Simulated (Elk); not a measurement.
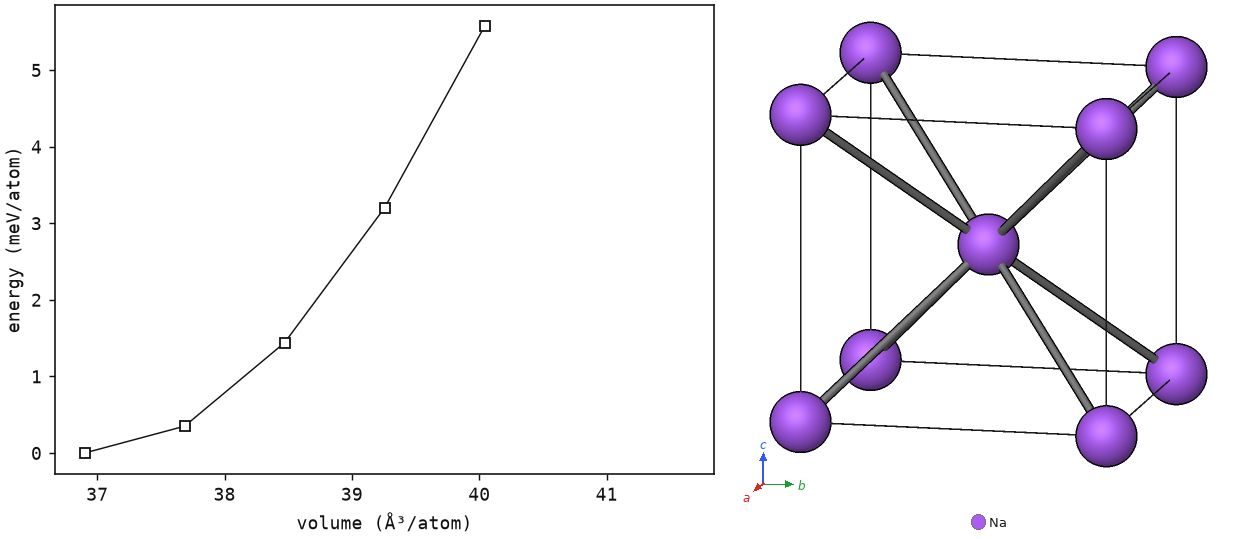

Plotted: energy against volume for Na, space group Im-3m (No. 229). The conventional cell is drawn beside the plot.

Starting cell:
```
Na
1.0
    -2.14100    2.14100    2.14100
     2.14100   -2.14100    2.14100
     2.14100    2.14100   -2.14100
Na
1
Direct
  0.00000 0.00000 0.00000
```

Calculation (Elk 11.2.3 (patched build)): all-electron LAPW DFT, no spin polarisation; energies at scaled volumes of the given cell, shape and fractions fixed, counted from the fit's minimum, third-order Birch-Murnaghan fit. Level: PBE.

- k mesh: 9×9×9
- occupations: Fermi–Dirac
- smearing width: 0.05 eV
- potentials: APW+lo converged
- program settings: rgkmax 10

The points at volume 40.83 Å³/atom and 41.61 Å³/atom are left out of the plot. What values does the calculation give there?

```json
{"volume (Å³/atom)": "40.83", "energy (meV/atom)": "8.48"}
{"volume (Å³/atom)": "41.61", "energy (meV/atom)": "11.90"}
```

Note: the fit and the printed pressures don't fully agree, or the minimum lies near the end of the range.

Time and hardware: a run of the PBE single point behind this took 88 s (wall time) on 4 threads of Arm Neoverse V2. Launch command: `OMP_NUM_THREADS=4 elk`. The host was shared with other jobs.
